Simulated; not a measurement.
# As2S3 (layers cut from the bulk crystal): converging the G0W0 gap

Wanted: a G0W0 gap for As2S3 (layers cut from the bulk crystal) that is converged in bands and cutoff, or an estimate of the limit.

Program: an electronic-structure code. Level of theory: G0W0 on PBE, plane waves, PAW; PAW set soft_1. Results are calculated unless marked as measured.

**1. Starting point**

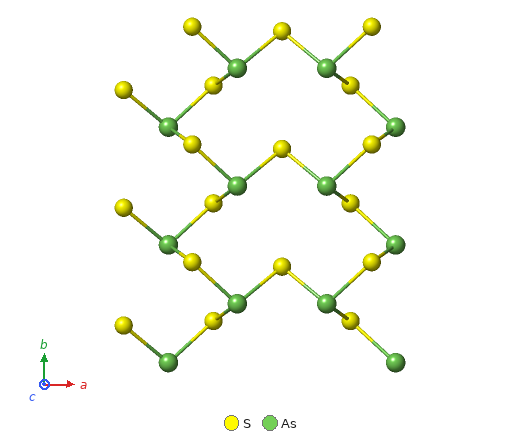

The cell as given, from above (sulfur yellow, arsenic green). 1×3×1 cells are drawn.

The cell holds 10 atoms: 6 S and 4 As. Cell: a = 11.400 Å, b = 4.238 Å, c = 28.500 Å, α = 90.0°, β = 90.0°, γ = 90.0°. It derives from As2S3. Vacuum lies along c.

The structure was relaxed with PBE-D3(BJ). The runs that relaxed it are not among those shown. The Coulomb interaction is cut off across the vacuum.

**2. 463 empty bands, screening to 28 eV**

G0W0 replaces the xc potential by the self-energy, built once from these orbitals. Only a window of levels is corrected, while the sums run over the empty bands that the input names. This step takes PAW set soft_1 files.

input.yaml reads:

```yaml
crystal:
  lattice:
    - [11.3996510795, -0.0691306813, 0.0]
    - [0.0245400751, 4.2379591174, 0.0]
    - [0.0, 0.0, 28.5]
  atoms:
    - { symbol: S, position: [0.841108128, 0.4887021618, 0.4532245539] }
    - { symbol: S, position: [0.4079922108, 0.4887692093, 0.4531741895] }
    - { symbol: As, position: [0.9832958813, 0.1356161362, 0.4763488032] }
    - { symbol: As, position: [0.2657356558, 0.1356790648, 0.4763137362] }
    - { symbol: S, position: [0.624558124, 0.9506034279, 0.4891016343] }
    - { symbol: S, position: [0.124558124, 0.4506034279, 0.5108983657] }
    - { symbol: As, position: [0.7657356558, 0.6356790648, 0.5236862638] }
    - { symbol: As, position: [0.4832958813, 0.6356161362, 0.5236511968] }
    - { symbol: S, position: [0.9079922108, 0.9887692093, 0.5468258105] }
    - { symbol: S, position: [0.341108128, 0.9887021618, 0.5467754461] }
  periodic: [true, true, false]
kpoints:
  mp_grid: { grid: [2, 4, 1] }
hamiltonian:
  xc: pbe
  pseudopotentials: { kind: paw, paw: { folder: soft_1 } }
scf:
  occupations: { method: fixed }
gw:
  n_empty_bands: 463
  ecut_chi: 28
  qp_bands: [v3, c3]
  qp_kpoints: band_edges
  screening: { model: contour_deformation }
```

The run is started by

```sh
dft run input.yaml --threads 8 --pin off --max-ram 17510MiB --backend cpu --events-out ev --progress --plain --runs-dir out
```

Numbers of over 12 decimals in the logs are rounded to 6 here.

What it wrote:

```text
Engine: dft, x86_64-unknown-linux-gnu
Pseudopotentials: kind: paw
Pseudopotential: S, paw, valence charge 6, recommended cutoff 420 eV (normal), soft_1/S.paw
Pseudopotential: As, paw, valence charge 15, recommended cutoff 420 eV (normal), soft_1/As.paw
Functional definition: PBE
  parameter kappa = 0.804
  parameter beta = 0.066725
  exchange = pbe_x(kappa = kappa, mu = beta*pi^2/3)
  correlation = pbe_c(beta = beta)
Crystal: 10 atoms, lattice volume = 1376.919 Å³
Basis set: ecut = 420 eV, 26895 PW (Γ)
Bands: 58, of which v1, the nominal top of the filled ones, is band 48 counted from 1 (47 counted from 0)
Symmetry: 2 space group operations
Space group: Pc (ITA 7), of the structure as read, at distance tolerance 1.1e-4 Å
k-points: 6 of 8 (time reversal used)
Non-local potential: S, projectors of the file, l = 0: 2, l = 1: 2, l = 2: 1
Non-local potential: As, projectors of the file, l = 0: 2, l = 1: 2, l = 2: 3, l = 3: 1
PAW form: soft (Blöchl's): semilocal exchange-correlation on the pseudo side does not see the compensation charge
PAW one-centre angular grid: S, 110 points (default); XC on 64 Gauss nodes
PAW one-centre angular grid: As, 590 points (default); XC on 64 Gauss nodes
Initial density: superposition of atomic densities (neutral atoms: chi_scale 0, normalization atom)
Initial wavefunctions: pseudopotential atomic-orbital guess
Functional: x = pbe(κ = 0.804, μ = 0.219515), c = pbe(β = 0.066725)
SCF iter   1: F=—  HF=-24839.558816 eV  |F-HF|=—  |Δ(HF+E_count)|=         —  Δρ=1.67e-2  dr2=5.54e0  ethr=3.10e-3  ⟨swp⟩=7.5  Hψ=1528  notcnv=0  defer=47
preconditioner: auto → Resta (q_TF=auto, 1.750 Å⁻¹)  ε∞=1.6  [insulator: Δε(μ)=2.569 eV  Ē_g=9.293 eV  n_scr=126 (ndim 8)  ℏωp=7.5 eV  f_vac=0.784  ε∞_Penn≈1.6  vacuum switching on, ρ_ref=6.3e-3 e/Å³]
SCF iter   2: F=—  HF=-24838.387949 eV  |F-HF|=—  |Δ(HF+E_count)|=    1.17e0  Δρ=8.15e-3  dr2=1.04e0  ethr=3.10e-3  ⟨swp⟩=4.0  Hψ=663  notcnv=0  defer=46
SCF iter   3: F=—  HF=-24838.193645 eV  |F-HF|=—  |Δ(HF+E_count)|=   1.94e-1  Δρ=4.08e-3  dr2=1.64e-1  ethr=1.08e-3  ⟨swp⟩=3.3  Hψ=563  notcnv=0  defer=48
SCF iter   4: F=—  HF=-24838.182511 eV  |F-HF|=—  |Δ(HF+E_count)|=   1.11e-2  Δρ=1.19e-3  dr2=1.34e-2  ethr=1.70e-4  ⟨swp⟩=2.7  Hψ=550  notcnv=0  defer=48
SCF iter   5: F=—  HF=-24838.183392 eV  |F-HF|=—  |Δ(HF+E_count)|=   8.81e-4  Δρ=2.79e-4  dr2=1.72e-3  ethr=1.40e-5  ⟨swp⟩=3.8  Hψ=765  notcnv=0  defer=48
SCF iter   6: F=—  HF=-24838.183060 eV  |F-HF|=—  |Δ(HF+E_count)|=   3.32e-4  Δρ=8.60e-5  dr2=1.04e-4  ethr=1.79e-6  ⟨swp⟩=3.0  Hψ=633  notcnv=0  defer=48
SCF iter   7: F=—  HF=-24838.183053 eV  |F-HF|=—  |Δ(HF+E_count)|=   6.75e-6  Δρ=3.26e-5  dr2=1.48e-5  ethr=1.09e-7  ⟨swp⟩=2.7  Hψ=674  notcnv=0  defer=48
SCF iter   8: F=—  HF=-24838.183053 eV  |F-HF|=—  |Δ(HF+E_count)|=   1.18e-7  Δρ=8.74e-6  dr2=9.75e-7  ethr=1.54e-8  ⟨swp⟩=3.2  Hψ=771  notcnv=0  defer=48
SCF iter   9: F=-24838.183054 eV  HF=-24838.183054 eV  |F-HF|=6.48e-10  |Δ(HF+E_count)|=   3.70e-7  Δρ=2.13e-6  dr2=8.66e-8  ethr=1.04e-10  ⟨swp⟩=18.5  Hψ=1999  notcnv=0
SCF 1 converged in 9 iterations: F = -24838.183054 eV  dr2 = 8.66e-8
  greatest PAW one-centre occupation: 0.999 electrons in one spin orbital (limit 2), on the As atom at site 7 (counted from 0), in its partial waves of l = 2
NSCF: frozen V_eff on 6 k-points
G₀W₀ screening: q 1/6
[... further progress lines ...]
NSCF: frozen V_eff on 1 k-points
SCF converged after 9 iterations
Free energy (F): -24838.183054 eV
Harris-Foulkes:  -24838.183054 eV  (|F-HF|=6.48e-10)
Internal energy: -24838.183054 eV  (E = F + TS)
E sigma→0 (E₀):  -24838.183054 eV
Fermi energy:    -5.811049 eV
--- Per-component energies (eV) ---
  E_band       = -2286.972329
  E_kinetic    = 1010.214753
  E_local      = -113668.407607  (includes V_loc(G=0)·N_el)
  E_nonlocal   = -1360.285147
  E_hartree    = 56511.700626
  E_xc         = -808.113681
  E_vxc        = -781.396936  (∫ρ·V_xc dr)
  E_paw        = -11706.544262  (= ΣΔE_a)
  E_vpaw       = -510.495570  (= ΣTr[D̂ρ^β])
  E_aug_tail   = -0.000028  (compensation charges beyond the density's cutoff)
  E_ewald      = 45183.252292
  E_smearing   = -0.000000  (= −TS)
  E_closure    = -0.000000  (closes the sum)
  Σ components = -24838.183054   (vs F -24838.183054, Δ=0.00e0)
--- Band table (eV; the first three rows and the last of 6) ---
  k-point 0: bands = [... 44 lower, -6.4092, -6.3128, -6.1730, -6.0496, -3.7772, -3.2880, -3.0577, -3.0404, ... 6 higher]
  k-point 1: bands = [... 44 lower, -6.3611, -6.2816, -6.2498, -5.8110, -3.4471, -3.3354, -2.7531, -2.5715, ... 6 higher]
  k-point 2: bands = [... 44 lower, -6.4350, -6.4350, -6.2850, -6.2850, -2.8500, -2.8500, -1.9896, -1.9896, ... 6 higher]
  k-point 5: bands = [... 44 lower, -6.3597, -6.3594, -5.8715, -5.8689, -2.8787, -2.8774, -2.4056, -2.4054, ... 6 higher]
--- G₀W₀: contour deformation, 6 samples at zero and on the imaginary axis and 1 off it, 8 q-points, 463 empty bands' worth ---
  eigenvalues of the whole cell's RPA ε∞ on this k-mesh (on a slab, of 1 + 4πα/V) = 1.1341, 2.1292, 2.3313; static W/v taken at q = 0 is 0.639090
  bands read: the sum over 511 bands ends inside a degenerate multiplet in 2 slots, whose members it reads at an even weight; the widest, k=2: bands 511 to 512 (counted from 1) at 1/2 each
  gw.qp_kpoints: band_edges: 6 of 6 stored k-points solved, in 1 pass; an edge of the gap read off the rows below is read off those points alone
    ik  band        ε_KS         Σx   Σc(E_QP)       V_xc       Z   E_QP_lin       E_QP  E_QP is
     0    46     -6.3128   -17.7252     2.1534   -15.3234  0.7404    -6.5628    -6.5612  root
     0    47     -6.1730   -17.5588     2.6136   -14.5638  0.7296    -6.5588    -6.5545  root
     0    48     -6.0496   -17.0931     2.1858   -14.5708  0.7413    -6.3891    -6.3861  root
     0    49     -3.7772    -7.9700    -2.8528   -11.8862  0.7730    -2.6831    -2.7137  root
     0    50     -3.2880    -9.0956    -2.8731   -13.0626  0.7672    -2.1628    -2.1941  root
     0    51     -3.0577    -9.9637    -2.9101   -14.1216  0.7623    -1.7642    -1.8098  root
     1    46     -6.2816   -17.8925     2.6737   -14.8806  0.7295    -6.6231    -6.6198  root
     1    47     -6.2498   -17.7031     2.3665   -15.0258  0.7356    -6.5632    -6.5606  root
     1    48     -5.8110   -17.7033     2.1758   -15.2701  0.7430    -6.0700    -6.0684  root
     1    49     -3.4471    -8.2667    -2.9316   -12.3259  0.7694    -2.2825    -2.3195  root
     1    50     -3.3354    -9.7058    -2.9794   -13.9149  0.7687    -2.0642    -2.1056  root
     1    51     -2.7531    -8.7559    -3.1406   -13.0772  0.7620    -1.5267    -1.5723  root
     2    46     -6.4350   -17.2281     2.3935   -14.4623  0.7326    -6.8113    -6.8072  root
     2    47     -6.2850   -17.2999     2.4005   -14.5275  0.7333    -6.6608    -6.6568  root
     2    48     -6.2850   -17.2999     2.4005   -14.5275  0.7333    -6.6608    -6.6568  root
     2    49     -2.8500    -9.5456    -3.0251   -13.8302  0.7607    -1.5392    -1.5905  root
     2    50     -2.8500    -9.5456    -3.0251   -13.8302  0.7607    -1.5392    -1.5905  root
     2    51     -1.9896    -9.2561    -3.1991   -13.6625  0.7504    -0.7269    -0.7823  root
     3    46     -6.4497   -17.6279     2.6291   -14.6141  0.7282    -6.8388    -6.8343  root
     3    47     -5.9788   -17.4934     2.2907   -14.8916  0.7393    -6.2925    -6.2899  root
     3    48     -5.9788   -17.4934     2.2907   -14.8916  0.7393    -6.2925    -6.2899  root
     3    49     -3.4758    -8.0624    -2.9456   -12.1057  0.7699    -2.3431    -2.3780  root
     3    50     -3.4758    -8.0624    -2.9456   -12.1057  0.7699    -2.3431    -2.3780  root
     3    51     -3.1622    -9.3385    -2.9787   -13.5028  0.7651    -1.9371    -1.9765  root
[...]
4    50     -3.1513    -8.6406    -3.0347   -12.8658  0.7651    -1.9169    -1.9608  root
     4    51     -2.5933    -9.6061    -3.1059   -13.9428  0.7568    -1.3129    -1.3625  root
     5    46     -6.3594   -17.6669     2.3300   -15.0518  0.7376    -6.6466    -6.6445  root
     5    47     -5.8715   -17.7352     2.2387   -15.2215  0.7423    -6.1483    -6.1465  root
     5    48     -5.8689   -17.7359     2.2375   -15.2240  0.7423    -6.1451    -6.1433  root
     5    49     -2.8787   -10.0753    -3.0918   -14.4810  0.7630    -1.5113    -1.5647  root
     5    50     -2.8774   -10.0757    -3.0925   -14.4817  0.7630    -1.5105    -1.5639  root
     5    51     -2.4056    -8.4064    -3.2143   -12.8059  0.7556    -1.1703    -1.2205  root
```

The job ended after 5.3 min (8 threads of AMD EPYC 7B13 (Zen 3), shared host; peak memory 15 GiB; 39 min of CPU time).

In the SCF lines HF is the Harris–Foulkes energy and dr2 the Hartree energy of the density residual, in eV; the loop may stop once dr2 is under the threshold and the program's other checks hold. Hψ counts applications of the Hamiltonian.

This step gave:

```
bands summed                                 : 511
plane waves in the screening matrix          : 455
q-points in the mesh                         : 8
G0W0 gap on the mesh                         : 3.355 eV
k of the valence top                         : 0, 0.25, 0
k of the conduction bottom                   : 0, 0, 0
starting gap on the mesh                     : 2.034 eV
Z at the valence top                         : 0.7430
Z at the conduction bottom                   : 0.7730
least direct G0W0 gap on the computed points : 3.672 eV
```

The gap on the mesh goes from 2.03 eV to 3.35 eV, a correction of +1.32 eV. Between the two edge states, bare exchange in place of the xc potential would open the gap by 6.35 eV, and correlation takes back 5.03 eV.

**3. 1105 empty bands, screening to 50 eV**

Bands and screening cutoff are moved together, since each hides the error of the other.

Changes to input.yaml since step 2:

```diff
@@ -24,5 +24,6 @@
   occupations: { method: fixed }
+  convergence: { dr2_threshold: 1.0e-10 }
 gw:
-  n_empty_bands: 463
-  ecut_chi: 28
+  n_empty_bands: 1105
+  ecut_chi: 50.0
   qp_bands: [v3, c3]
```

What it wrote:

```text
[...]
Crystal: 10 atoms, lattice volume = 1376.919 Å³
Basis set: ecut = 420 eV, 26895 PW (Γ)
Bands: 58, of which v1, the nominal top of the filled ones, is band 48 counted from 1 (47 counted from 0)
Symmetry: 2 space group operations
[...]
k-points: 6 of 8 (time reversal used)
[...]
SCF iter   1: F=—  HF=-24839.558816 eV  |F-HF|=—  |Δ(HF+E_count)|=         —  Δρ=1.67e-2  dr2=5.54e0  ethr=3.10e-3  ⟨swp⟩=7.5  Hψ=1528  notcnv=0  defer=47
[...]
SCF iter  13: F=-24838.183054 eV  HF=-24838.183054 eV  |F-HF|=1.93e-10  |Δ(HF+E_count)|=  8.37e-11  Δρ=3.35e-8  dr2=2.60e-11  ethr=1.00e-12  ⟨swp⟩=19.2  Hψ=1588  notcnv=0
SCF 1 converged in 13 iterations: F = -24838.183054 eV  dr2 = 2.60e-11
[...]
NSCF: frozen V_eff on 6 k-points
WARN: eigensolver did not converge (k=5): 2 band(s) unlocked after 6 eigensolves, warm-restarted (20 sweeps on the last) at ethr=1.32e-11 eV (storage-precision floor; scheduled 1.00e-12 eV) (lowest unlocked band 1156, counted from 0; max residual 7.98e-5 eV among the unlocked bands, 7.98e-5 eV over every band; other slots of this pass that fall short are told together in one closing line; warning suppressed until the next SCF loop or pass starts)
G₀W₀ screening: q 1/6
[... further progress lines ...]
[...]
SCF converged after 13 iterations
Free energy (F): -24838.183054 eV
[...]
Internal energy: -24838.183054 eV  (E = F + TS)
E sigma→0 (E₀):  -24838.183054 eV
Fermi energy:    -5.810982 eV
[...]
--- Band table (eV; the first three rows and the last of 6) ---
[...]
0    46     -6.3128   -17.7252     1.9172   -15.3234  0.7321    -6.8037    -6.7974  root
     0    47     -6.1730   -17.5588     2.3992   -14.5637  0.7220    -6.7797    -6.7688  root
     0    48     -6.0496   -17.0931     1.9522   -14.5708  0.7333    -6.6284    -6.6195  root
     0    49     -3.7772    -7.9700    -3.0252   -11.8862  0.7675    -2.8662    -2.8861  root
     0    50     -3.2880    -9.0956    -3.0893   -13.0626  0.7610    -2.3917    -2.4102  root
     0    51     -3.0576    -9.9637    -3.1462   -14.1216  0.7549    -2.0186    -2.0459  root
     1    46     -6.2815   -17.8925     2.4582   -14.8806  0.7211    -6.8444    -6.8352  root
     1    47     -6.2498   -17.7031     2.1362   -15.0258  0.7273    -6.7991    -6.7908  root
[...]
4    48     -6.0523   -17.4870     2.0973   -14.8438  0.7296    -6.6065    -6.5983  root
     4    49     -3.1516    -8.6419    -3.2333   -12.8672  0.7592    -2.1316    -2.1596  root
     4    50     -3.1513    -8.6406    -3.2333   -12.8659  0.7592    -2.1313    -2.1594  root
     4    51     -2.5932    -9.6061    -3.3443   -13.9427  0.7497    -1.5717    -1.6008  root
     5    46     -6.3593   -17.6668     2.1041   -15.0517  0.7291    -6.8775    -6.8703  root *
     5    47     -5.8714   -17.7351     1.9991   -15.2215  0.7340    -6.3928    -6.3860  root *
     5    48     -5.8688   -17.7359     1.9979   -15.2240  0.7340    -6.3896    -6.3828  root *
     5    49     -2.8786   -10.0753    -3.3341   -14.4810  0.7556    -1.7749    -1.8071  root *
     5    50     -2.8773   -10.0757    -3.3343   -14.4817  0.7556    -1.7735    -1.8056  root *
     5    51     -2.4056    -8.4064    -3.4235   -12.8059  0.7499    -1.3973    -1.4296  root *
```

It took 17 min on 8 threads; peak memory 12 GiB.

This step gave:

```yaml
bands_summed: 1153
plane_waves_in_the_screening_matrix: 1117
q_points_in_the_mesh: 8
g0w0_gap_on_the_mesh: 3.424 eV
k_of_the_valence_top: 0, 0.25, 0
k_of_the_conduction_bottom: 0, 0, 0
starting_gap_on_the_mesh: 2.034 eV
z_at_the_valence_top: 0.7346
z_at_the_conduction_bottom: 0.7675
least_direct_g0w0_gap_on_the_computed_points: 3.733 eV
```

Against the run with 2×4×1 mesh, 463 empty bands, screening to 28 eV, PAW set soft_1 files, the gap moves by +0.07 eV.

**4. Convergence and cost**

Times are wall times on 8 threads of AMD EPYC 7B13 (Zen 3), shared host, good to a factor of about two.

```csv
mesh,files,frequency,bands summed,cutoff (eV),start (eV),G0W0 (eV),time,host memory (GiB)
2×4×1,PAW set soft_1,contour deformation,511,28,2.034,3.355,5.3 min,15
2×4×1,PAW set soft_1,contour deformation,1153,50,2.034,3.424,17 min,12
```

The parts of the quasiparticle energy at the two band edges (eV; QP = start + Σx + Σc − Vxc):

```csv
run,edge,start,Σx,Σc,Vxc,Z,QP
511 bands,valence top,-5.81,-17.70,2.18,-15.27,0.74,-6.07
511 bands,conduction bottom,-3.78,-7.97,-2.85,-11.89,0.77,-2.71
1153 bands,valence top,-5.81,-17.70,1.93,-15.27,0.73,-6.31
1153 bands,conduction bottom,-3.78,-7.97,-3.03,-11.89,0.77,-2.89
```

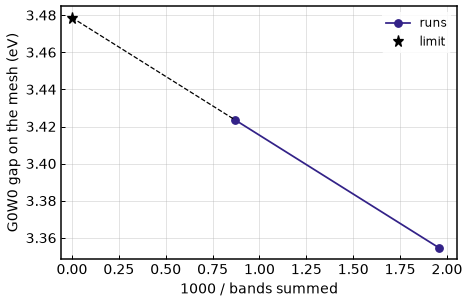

The gap against one over the number of bands; the dashed line carries the two highest rungs to the limit.

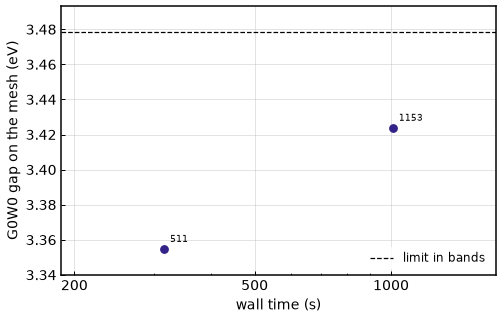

Result against wall time.

**5. What came out**

* 511 bands, 28 eV: 3.355 eV
* 1153 bands, 50 eV: 3.424 eV
* estimated limit in bands and cutoff: 3.48 eV
* mesh and start: 2×4×1, PBE

What this shows: A line in one over the bands through the two rungs gives 3.48 eV, +0.05 eV from the top rung; with two points alone it is an unchecked estimate. The rungs stand 0.12 eV (511 bands) and 0.05 eV (1153 bands) from it. From 511 to 1153 bands the gap moves by +0.07 eV while the time grows 3.2-fold. Σc changes by −0.24 eV at the valence top and −0.17 eV at the conduction bottom, so the levels themselves move more than the gap between them. The mesh in the plane is coarse for a sheet; gap and any exciton binding can still move on denser ones. The many-body steps are scalar-relativistic: spin-orbit coupling is not in them.

[Paths, hosts, dates, memory and timing lines, banners, echoed tables and standing remarks are left out of the program output.]

[Logs are printed without paths, hosts, clocks, repeated set-up lines and the standing remarks that a program may print on its own settings, such as how far it seeks lower states.]

[Runs of the session that timed out or met a known fault of the program may be left out.]

[Cells called generated may have been cut or substituted from an entry of the Crystallography Open Database or the Materials Project.]

[Hosts, paths, dates, database ids (printed as entryN), source tags and the programs' standing remarks are cut or masked in the printed files.]
